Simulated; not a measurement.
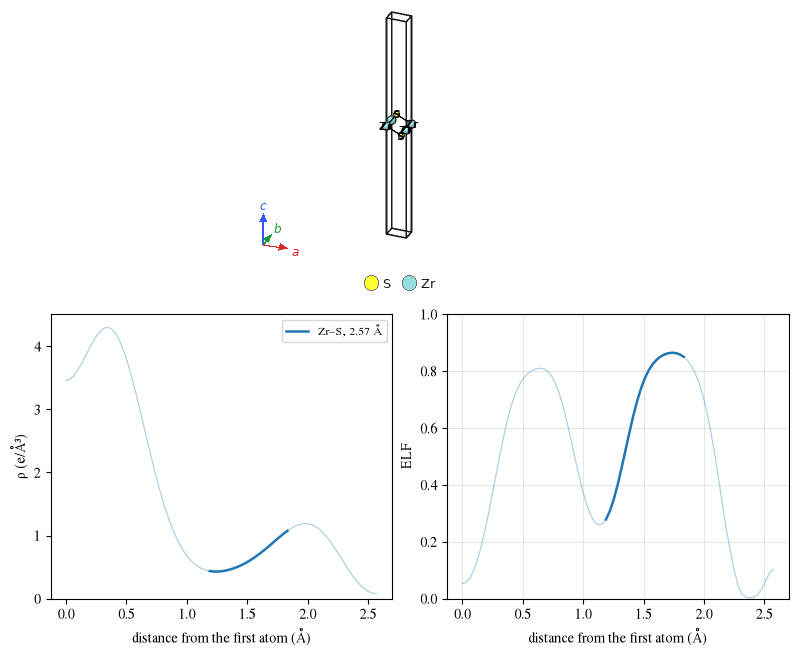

ZrS$_{2}$ (slab). Valence pseudo-density and ELF along straight lines between neighbouring atoms. Thin, pale parts lie inside the atomic spheres. The structure is drawn too.

A point of a scan over the structure, not its minimum; not relaxed (largest force 0.4 eV/Å); PAW files of the earlier set (soft_1).

Method: DFT PBE+D3(BJ), scalar-relativistic, plane waves, PAW.

In a PAW calculation such maps are meaningful between the atoms, not at the nuclei.

```xyz
3
Lattice="3.7950 0.0000 0.0000 -1.8975 3.2866 0.0000 0.0000 0.0000 31.8416" Properties=species:S:1:pos:R:3 pbc="T T T"
S     1.8975    1.0955   14.5758
Zr    0.0000    0.0000   15.9208
S     0.0000    2.1911   17.2658
```

**What can be read from the curves?**

Zr–S (2.57 Å): the density is about 0.43 e/Å³ at the midpoint; the ELF peaks at about 0.85 in the valence shell of S, 0.8 Å from its nucleus, and is about 0.40 at the midpoint.

The PBE+D3(BJ) single point behind this (3 atoms in its input) took 9.3 s of wall time on one thread of Arm Neoverse V1, with a peak memory of 0.49 GiB. The host was shared, so the time is rough. The program was a development build.
